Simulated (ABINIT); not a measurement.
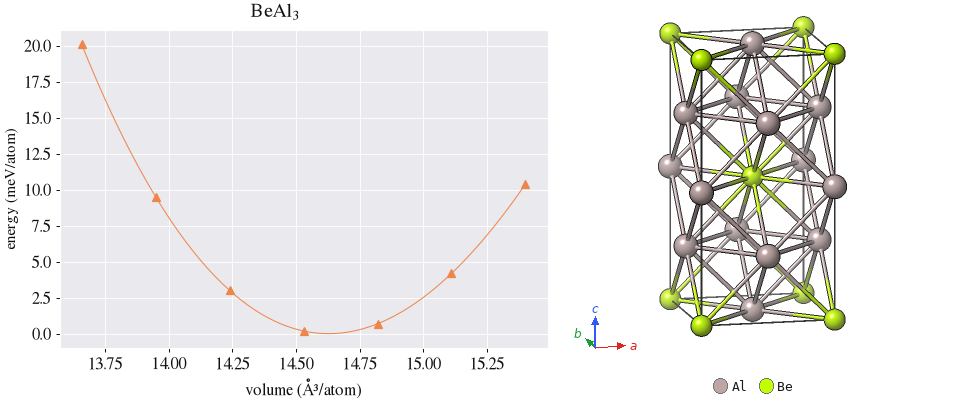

The figure shows the energy against volume for BeAl₃, space group I4/mmm (No. 139). The conventional cell is drawn beside the plot.

The given structure:
```xyz
4
Lattice="-1.9422 1.9422 3.8519 1.9422 -1.9422 3.8519 1.9422 1.9422 -3.8519" Properties=species:S:1:pos:R:3 pbc="T T T"
Al    0.0000    0.0000    3.8519
Al    1.9422    0.0000    1.9259
Al    0.0000    1.9422    1.9259
Be    0.0000    0.0000    0.0000
```

Method: plane-wave DFT, no spin polarisation; energies at scaled volumes of the given cell, shape and fractions fixed, counted from the fit's minimum, third-order Birch-Murnaghan fit (ABINIT 10.8.3). Level: PBE.

k mesh 10×10×10; occupations Fermi–Dirac; smearing width 0.05 eV; potentials JTH PAW PBE v2.0; wave cutoff 517 eV; program settings ecut fine grid 1034.03 eV.

From this curve and the settings, what does the calculation give for the pressure at the same points?

The pressure falls from 6.96 GPa at volume 13.66 Å³/atom to −4.18 GPa at 15.40 Å³/atom, and changes sign near 14.62 Å³/atom.

```json
{"volume (Å³/atom)": "13.66", "pressure (GPa)": "6.96"}
{"volume (Å³/atom)": "13.95", "pressure (GPa)": "4.60"}
{"volume (Å³/atom)": "14.24", "pressure (GPa)": "2.47"}
{"volume (Å³/atom)": "14.53", "pressure (GPa)": "0.54"}
{"volume (Å³/atom)": "14.82", "pressure (GPa)": "-1.20"}
{"volume (Å³/atom)": "15.11", "pressure (GPa)": "-2.77"}
{"volume (Å³/atom)": "15.40", "pressure (GPa)": "-4.18"}
```

Limits of the calculation: pressures at fixed basis lie under the slope of the energies; shape and atomic fractions are frozen while scaling, which makes layered, chain and framework solids too stiff.

Time and hardware: the PBE equation of state behind this (4 atoms in its input) took 3.8 min of wall time on one thread of Intel Xeon Platinum 8375C (Ice Lake). Launch command: `abinit run.abi > log 2>&1`. The host was shared with other jobs, which can slow a run.
